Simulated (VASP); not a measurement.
# ZrRe₂: density of states

ZrRe₂ (space group P6₃/mmc, No. 194), with a = 5.268 Å and c = 8.645 Å. Computed with r²SCAN in VASP (7 × 7 × 4 k-points). Zero is the Fermi level.

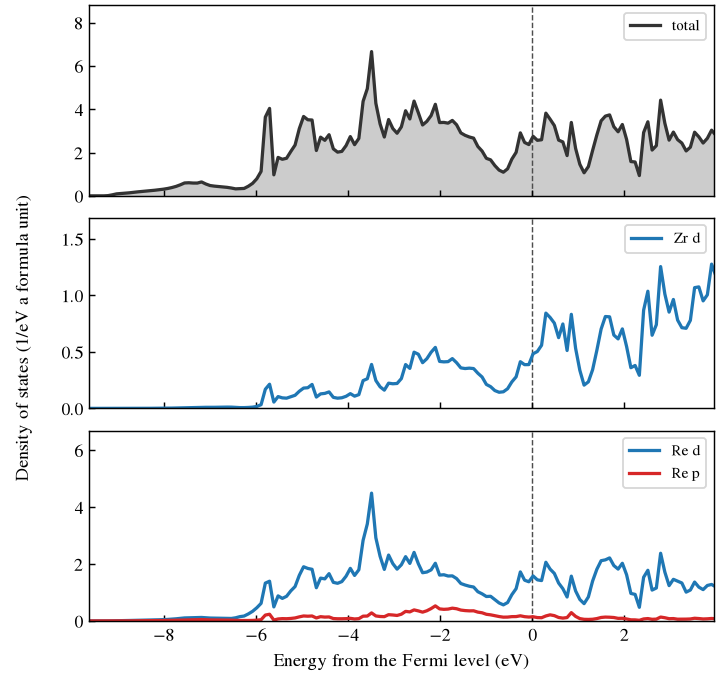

The density of states at the Fermi level is 2.8 per eV and formula unit; within 0.3 eV of it the states are mostly Re d (about 55 %), then Zr d (20 %). The filled states reach without a break from zero down to about −9.1 eV and hold 18 electrons a formula unit; taken together they are mostly Re d (about 55 %). The run's other 8 electrons a formula unit lie deeper. The curves by orbital and the shares of the total count only what lies inside spheres round the atoms; the rest lies between them. No spin–orbit coupling is included, which for Re changes the states noticeably.

The run (VASP, SCF and DOS, r2SCAN, ZrRe2, 12 atoms, k-mesh 7×7×4, cutoff 400 eV) took 1.8 min on 8 MPI ranks of Intel Xeon 6975P-C (Granite Rapids), shared host.
